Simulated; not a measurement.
# TiMoC2: single points about a listed cell

How do energy, forces, pressure and gap of TiMoC2 change under swapped elements, distortions that keep the symmetry? Each case is one self-consistent run.

Computed with an electronic-structure code (DFT PBE, scalar-relativistic, plane waves, PAW, unless a step's input says otherwise).

### Step 1. The structure to begin with

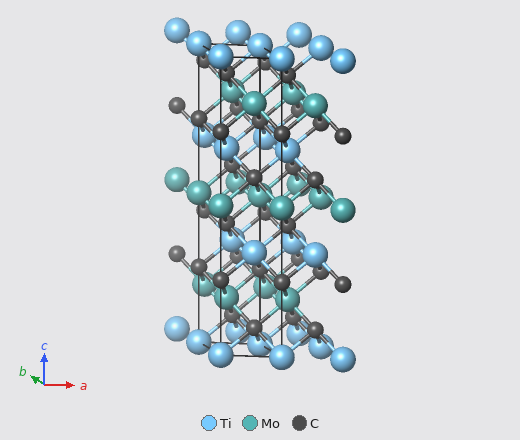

Start, viewed slightly off an axis; titanium blue, molybdenum teal, carbon dark grey. 2×2×1 cells are drawn. Atoms on the faces are drawn again on the opposite ones. The cell drawn here is the conventional one.

Coordinates:

```xyz
4
Lattice="1.5321 0.8846 5.0567 -1.5321 0.8846 5.0567 0.0000 -1.7691 5.0567" Properties=species:S:1:pos:R:3 pbc="T T T"
Ti    0.0000    0.0000    0.0000
Mo    0.0000    0.0000    7.5851
C     0.0000    0.0000   11.3553
C     0.0000    0.0000    3.8148
```

The structure comes from the Materials Project (structure only).

### Step 2. A change within the space group

Against the listed cell: strain xx, yy, zz, yz, xz, xy = -0.6, -0.6, -9.6, +0.0, +0.0, +0.0 %; atoms moved by 0.10 Å root mean square, at most 0.14 Å.

The input, input.yaml:

```yaml
crystal:
  lattice:
    - [1.5227963906, 0.879186906, 4.5709030153]
    - [-1.5227963906, 0.879186906, 4.5709030153]
    - [0.0, -1.7583738121, 4.5709030153]
  atoms:
    - { symbol: Ti, position: [0.0, 0.0, 0.0] }
    - { symbol: Mo, position: [0.5, 0.5, 0.5] }
    - { symbol: C, position: [0.7578523743, 0.7578523743, 0.7578523743] }
    - { symbol: C, position: [0.2421476257, 0.2421476257, 0.2421476257] }
basis:
  ecutwfc: 420
kpoints:
  mp_grid: { grid: [18, 18, 18] }
hamiltonian:
  xc: pbe
scf:
  occupations: { method: gaussian, width: 0.1 }
output:
  forces: true
  stress: true
  eigenvalues: true
  populations: true
```

Launch:

```console
$ dft run input.yaml --threads 1 --pin off --max-ram 1331MiB --backend cpu --events-out ev --progress --plain --runs-dir out
```

The program printed, shortened:

```text
Warning: RAYON_NUM_THREADS=1 ignored (pool sized by the plan → 1); use --threads N
[...]
Pseudopotentials: kind: paw
Pseudopotential: Ti, paw, valence charge 12, recommended cutoff 420 eV (normal), Ti.paw
Pseudopotential: Mo, paw, valence charge 14, recommended cutoff 420 eV (normal), Mo.paw
Pseudopotential: C, paw, valence charge 4, recommended cutoff 420 eV (normal), C.paw
Functional definition: PBE
[...]
Crystal: 4 atoms, lattice volume = 36.718 Å³
Basis set: ecut = 420 eV, 711 PW (Γ), FFT grids on a1−a3, a2−a3, a3, exchange–correlation on 48×48×72 points (8 copies of the dense FFT grid, shifted against one another)
Bands: 21, of which v1, the nominal top of the filled ones, is band 17 counted from 1 (16 counted from 0)
Symmetry: 12 space group operations
Space group: R-3m (ITA 166), of the structure as read, at distance tolerance 3.3e-5 Å
k-points: 580 of 5832
[...]
SCF iter   1: F=—  HF=-7958.130026 eV  |F-HF|=—  |Δ(HF+E_count)|=         —  Δρ=9.72e-3  dr2=3.00e-2  ethr=1.77e-3  ⟨swp⟩=5.0  Hψ=51904  notcnv=0
[...]
SCF iter   6: F=-7958.125451 eV  HF=-7958.125451 eV  |F-HF|=3.93e-9  |Δ(HF+E_count)|=   6.98e-9  Δρ=4.27e-6  dr2=6.43e-9  ethr=2.70e-10  ⟨swp⟩=2.7  Hψ=41051  notcnv=0
[...]
SCF converged after 6 iterations
Free energy (F): -7958.125451 eV
[...]
E sigma→0 (E₀):  -7958.122267 eV
Entropy (-TS):   -0.006366 eV (-1.592 meV/atom)
Fermi energy:    20.317893 eV
[...]
--- Forces (eV/Å), atoms counted from 1 ---
  atom   1  Ti    -0.00000000    -0.00000000    -0.00000000
  atom   2  Mo    -0.00000000     0.00000000     0.00000000
  atom   3  C      0.00000000     0.00000000    -3.52862147
  atom   4  C      0.00000000    -0.00000000     3.52862147
[...]
--- Stress (GPa, compression-positive) ---
       37.359746       0.000000      -0.000000
        0.000000      37.359746      -0.000000
       -0.000000      -0.000000      64.289606
  P = ⅓ Tr σ = 46.3364 GPa (463.364 kbar)
--- Band table (eV; the first three rows and the last of 580) ---
  k-point 0: bands = ["-41.6330", "-36.7873", "-15.8816", "-15.6275", "-15.6275", "-13.1603", "-12.8660", "-12.8660", "5.7791", "10.7682", "11.8913", "13.7032", "13.7032", "18.2546", "18.2546", "19.8617", "20.3134", "20.3134", "20.6530", "20.8666", "20.8666"]
[...]
--- Löwdin populations: 4 sites ---
  site symbol       q [e]
     0     Ti     11.2257
     1     Mo     13.3188
     2      C      4.6761
     3      C      4.6761
  spilling = 0.003040 (of n_electrons = 34.000000)
```

Wall time 55 s (1 thread of an x86-64 CPU, shared host); peak memory 0.63 GiB.

Per atom:

| atom | Löwdin electrons |
| --- | --- |
| Ti1 | 11.23 |
| Mo2 | 13.32 |
| C3 | 4.68 |
| C4 | 4.68 |

### Step 3. Substitution of an element, cell strained: Ti → Cu, first probe

The change: Cu takes all sites of Ti, and lengths are scaled by 0.964 as a first guess of the size; strain xx, yy, zz, yz, xz, xy = -0.9, -0.9, -2.4, +0.0, +0.0, +0.0 %; atoms moved by 0.10 Å root mean square, at most 0.14 Å.

The input, input.yaml:

```yaml
crystal:
  lattice:
    - [1.4631565667, 0.8447538376, 4.7560481685]
    - [-1.4631565667, 0.8447538376, 4.7560481685]
    - [0.0, -1.6895076754, 4.7560481685]
  atoms:
    - { symbol: Cu, position: [0.0, 0.0, 0.0] }
    - { symbol: Mo, position: [0.5, 0.5, 0.5] }
    - { symbol: C, position: [0.7392076257, 0.7392076257, 0.7392076257] }
    - { symbol: C, position: [0.2607923743, 0.2607923743, 0.2607923743] }
basis:
  ecutwfc: 420
kpoints:
  mp_grid: { grid: [9, 9, 9] }
hamiltonian:
  xc: pbe
scf:
  occupations: { method: gaussian, width: 0.1 }
output:
  forces: true
  stress: true
  eigenvalues: true
```

Launch:

```console
$ dft run input.yaml --threads 1 --pin off --max-ram 1331MiB --backend cpu --events-out ev --progress --plain --runs-dir out
```

The program printed, shortened:

```text
Warning: RAYON_NUM_THREADS=1 ignored (pool sized by the plan → 1); use --threads N
[...]
[... 1 set-up line as earlier in the session ...]
Pseudopotential: Cu, paw, valence charge 19, recommended cutoff 420 eV (normal), Cu.paw
[... 3 set-up lines as earlier in the session ...]
[...]
Crystal: 4 atoms, lattice volume = 35.271 Å³
Basis set: ecut = 420 eV, 675 PW (Γ), FFT grids on a1−a3, a2−a3, a3, exchange–correlation on 40×40×72 points (8 copies of the dense FFT grid, shifted against one another)
Bands: 25, of which v1, the nominal top of the filled ones, is band 21 counted from 1 (20 counted from 0)
[... 2 set-up lines as earlier in the session ...]
k-points: 85 of 729
[...]
SCF iter   1: F=—  HF=-12078.447106 eV  |F-HF|=—  |Δ(HF+E_count)|=         —  Δρ=1.92e-2  dr2=1.20e-1  ethr=1.77e-3  ⟨swp⟩=5.1  Hψ=8193  notcnv=0
[...]
SCF iter   8: F=-12078.429190 eV  HF=-12078.429190 eV  |F-HF|=6.28e-9  |Δ(HF+E_count)|=  6.66e-10  Δρ=4.01e-6  dr2=9.39e-9  ethr=2.44e-10  ⟨swp⟩=4.2  Hψ=6975  notcnv=0
[...]
SCF converged after 8 iterations
Free energy (F): -12078.429190 eV
[...]
E sigma→0 (E₀):  -12078.423018 eV
Entropy (-TS):   -0.012343 eV (-3.086 meV/atom)
Fermi energy:    20.204956 eV
[...]
--- Forces (eV/Å), atoms counted from 1 ---
  atom   1  Cu    -0.00000000     0.00000000    -0.00000000
  atom   2  Mo     0.00000000     0.00000000    -0.00000000
  atom   3  C      0.00000000    -0.00000000     2.37651017
  atom   4  C      0.00000000     0.00000000    -2.37651017
[...]
--- Stress (GPa, compression-positive) ---
       36.281084       0.000000       0.000000
        0.000000      36.281084       0.000000
        0.000000       0.000000      29.930132
  P = ⅓ Tr σ = 34.1641 GPa (341.641 kbar)
--- Band table (eV; the first three rows and the last of 85) ---
[... band rows left out ...]
[...]
```

Run time: 9.2 s. Hardware: 1 thread of an x86-64 CPU, shared host; peak memory 0.39 GiB.

### Step 4. One element swapped, cell strained: Ti → Cu

Edit input.yaml of step 3 so:

```diff
@@ -13,3 +13,3 @@
 kpoints:
-  mp_grid: { grid: [9, 9, 9] }
+  mp_grid: { grid: [18, 18, 18] }
 hamiltonian:
```

Launch:

```console
$ dft run input.yaml --threads 1 --pin off --max-ram 1331MiB --backend cpu --events-out ev --progress --plain --runs-dir out
```

The program printed, shortened:

```text
Warning: RAYON_NUM_THREADS=1 ignored (pool sized by the plan → 1); use --threads N
[...]
[... 5 set-up lines as earlier in the session ...]
[...]
Crystal: 4 atoms, lattice volume = 35.271 Å³
Basis set: ecut = 420 eV, 675 PW (Γ), FFT grids on a1−a3, a2−a3, a3, exchange–correlation on 40×40×72 points (8 copies of the dense FFT grid, shifted against one another)
Bands: 25, of which v1, the nominal top of the filled ones, is band 21 counted from 1 (20 counted from 0)
[... 2 set-up lines as earlier in the session ...]
k-points: 580 of 5832
[...]
SCF iter   1: F=—  HF=-12078.452973 eV  |F-HF|=—  |Δ(HF+E_count)|=         —  Δρ=1.96e-2  dr2=1.25e-1  ethr=1.77e-3  ⟨swp⟩=5.1  Hψ=55830  notcnv=0
[...]
SCF iter   8: F=-12078.434353 eV  HF=-12078.434353 eV  |F-HF|=6.52e-9  |Δ(HF+E_count)|=   3.43e-9  Δρ=4.03e-6  dr2=9.61e-9  ethr=2.44e-10  ⟨swp⟩=4.2  Hψ=47689  notcnv=0
[...]
SCF converged after 8 iterations
Free energy (F): -12078.434353 eV
[...]
E sigma→0 (E₀):  -12078.427548 eV
Entropy (-TS):   -0.013609 eV (-3.402 meV/atom)
Fermi energy:    20.204189 eV
[...]
--- Forces (eV/Å), atoms counted from 1 ---
  atom   1  Cu     0.00000000     0.00000000    -0.00000000
  atom   2  Mo     0.00000000     0.00000000    -0.00000000
  atom   3  C      0.00000000    -0.00000000     2.37802297
  atom   4  C     -0.00000000     0.00000000    -2.37802297
[...]
--- Stress (GPa, compression-positive) ---
       36.316700       0.000000       0.000000
        0.000000      36.316700       0.000000
        0.000000       0.000000      29.753959
  P = ⅓ Tr σ = 34.1291 GPa (341.291 kbar)
--- Band table (eV; the first three rows and the last of 580) ---
[... band rows left out ...]
[...]
```

It took 57 s on 1 thread of an x86-64 CPU, shared host; peak memory 0.67 GiB.

### Step 5. A change within the space group

The change: strain xx, yy, zz, yz, xz, xy = +5.3, +5.3, -0.7, +0.0, +0.0, +0.0 %; atoms moved by 0.06 Å root mean square, at most 0.08 Å.

The input, input.yaml:

```yaml
crystal:
  lattice:
    - [1.6137416219, 0.9316941598, 5.0227697455]
    - [-1.6137416219, 0.9316941598, 5.0227697455]
    - [0.0, -1.8633883196, 5.0227697455]
  atoms:
    - { symbol: Ti, position: [0.0, 0.0, 0.0] }
    - { symbol: Mo, position: [0.5, 0.5, 0.5] }
    - { symbol: C, position: [0.7541234246, 0.7541234246, 0.7541234246] }
    - { symbol: C, position: [0.2458765754, 0.2458765754, 0.2458765754] }
basis:
  ecutwfc: 420
kpoints:
  mp_grid: { grid: [18, 18, 18] }
hamiltonian:
  xc: pbe
scf:
  occupations: { method: gaussian, width: 0.1 }
output:
  forces: true
  stress: true
  eigenvalues: true
  populations: true
```

Launch:

```console
$ dft run input.yaml --threads 1 --pin off --max-ram 1331MiB --backend cpu --events-out ev --progress --plain --runs-dir out
```

The program printed, shortened:

```text
Warning: RAYON_NUM_THREADS=1 ignored (pool sized by the plan → 1); use --threads N
[...]
[... 5 set-up lines as earlier in the session ...]
[...]
Crystal: 4 atoms, lattice volume = 45.311 Å³
Basis set: ecut = 420 eV, 899 PW (Γ), FFT grids on a1−a3, a2−a3, a3, exchange–correlation on 48×48×72 points (8 copies of the dense FFT grid, shifted against one another)
Bands: 21, of which v1, the nominal top of the filled ones, is band 17 counted from 1 (16 counted from 0)
[... 1 set-up line as earlier in the session ...]
Space group: R-3m (ITA 166), of the structure as read, at distance tolerance 3.6e-5 Å
k-points: 580 of 5832
[...]
SCF converged after 6 iterations
Free energy (F): -7958.782598 eV
[...]
E sigma→0 (E₀):  -7958.778007 eV
Entropy (-TS):   -0.009181 eV (-2.295 meV/atom)
Fermi energy:    15.888587 eV
[...]
--- Forces (eV/Å), atoms counted from 1 ---
  atom   1  Ti     0.00000000     0.00000000     0.00000000
  atom   2  Mo     0.00000000     0.00000000     0.00000000
  atom   3  C      0.00000000     0.00000000    -1.01431301
  atom   4  C     -0.00000000    -0.00000000     1.01431301
[...]
--- Stress (GPa, compression-positive) ---
      -28.413036       0.000000      -0.000000
        0.000000     -28.413036       0.000000
       -0.000000       0.000000     -11.842706
  P = ⅓ Tr σ = -22.8896 GPa (-228.896 kbar)
--- Band table (eV; the first three rows and the last of 580) ---
[... band rows left out ...]
[...]
--- Löwdin populations: 4 sites ---
  site symbol       q [e]
     0     Ti     11.1100
     1     Mo     13.2745
     2      C      4.7536
     3      C      4.7536
  spilling = 0.003188 (of n_electrons = 34.000000)
```

Run time: 65 s. Hardware: 1 thread of an x86-64 CPU, shared host; peak memory 0.69 GiB.

By site:

| atom | Löwdin electrons |
| --- | --- |
| Ti1 | 11.11 |
| Mo2 | 13.27 |
| C3 | 4.75 |
| C4 | 4.75 |

### Step 6. Results

```
step                                         case  energy (meV/atom)  pressure (GPa)  largest force (eV/Å)  gap on the mesh (eV)
   2              a change within the space group               +0.0            46.3                  3.53                  0.00
   4  one element swapped, cell strained: Ti → Cu                n/a            34.1                  2.38                  0.00
   5              a change within the space group             -163.9           -22.9                  1.01                  0.00
```

Energies are counted from step 2, with the smearing taken to zero. Other atoms or functionals have another zero of energy (n/a). A gap of 0.00 means none on the mesh at this level.

What this shows: Among the distorted cells of the listed formula and level the largest force, 3.53 eV/Å, comes in step 2, shared by 2 atoms. The distorted cells of the listed formula and level show no gap on the mesh.
